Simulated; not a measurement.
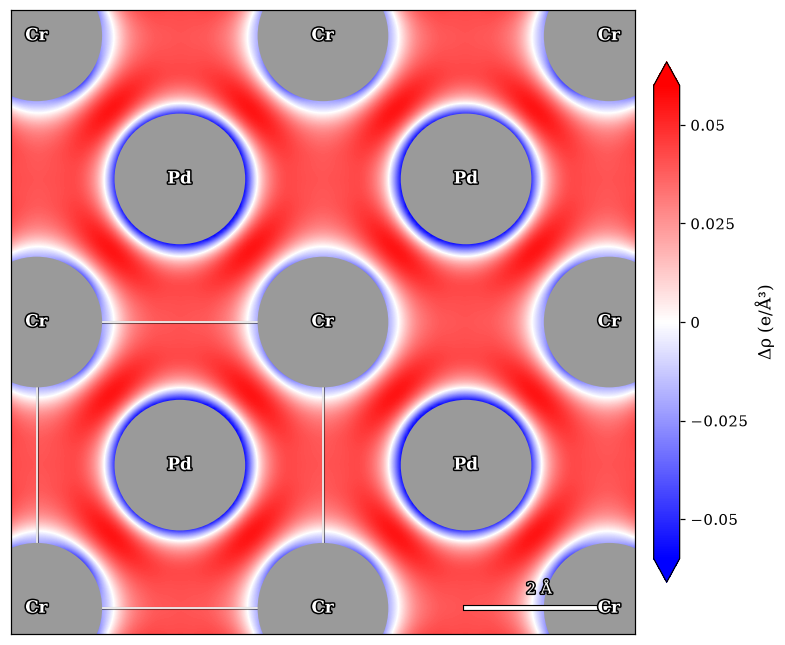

Figure. CrPd$_{3}$. Density of the crystal less the sum of free-atom densities: a map on the (010) plane of the conventional cell, with grey discs over the atomic cores. Cores are masked to 0.9 Å (Cr) and 0.9 Å (Pd).

Space group Pm-3m; the calculation finds a residual pressure of about −7 GPa at this fixed cell; spin-polarised. Net moment 2.6 μB in the 4-atom cell of the calculation; other magnetic orders weren't tried. The cell comes from a database of computed structures, not from a measurement.

Level of theory: DFT PBEsol, scalar-relativistic, plane waves, PAW.

Core electrons are frozen (PAW), so the fields are smoothed inside the atomic spheres.

### Where does charge go when the atoms form this crystal?

Cr–Pd (2.75 Å): Δρ is +0.06 e/Å³ at the midpoint.
- Pd–Pd (2.75 Å): Δρ is +0.06 e/Å³ at the midpoint (this contact isn't in the plane drawn).
- Over the whole cell, outside the masked cores, the largest gain, 0.07 e/Å³, lies 1.6 Å from a palladium nucleus and 1.8 Å from a chromium one, and the largest loss lies at the edge of the masked core of Pd.
- In all about 0.43 e an atom is rearranged against the free atoms.

### Does the calculation give a gap?

It is a metal at this level of theory.

The run behind this (4 atoms in its input) took 46 s of wall time on 2 threads of Arm Neoverse N1, with a peak memory of 0.55 GiB. Launch command: `dft run input.yaml --threads 2 --pin off --max-ram 4096MiB --backend cpu --events-out ev --progress --plain --runs-dir out`. The host was shared, and the program was a development build.
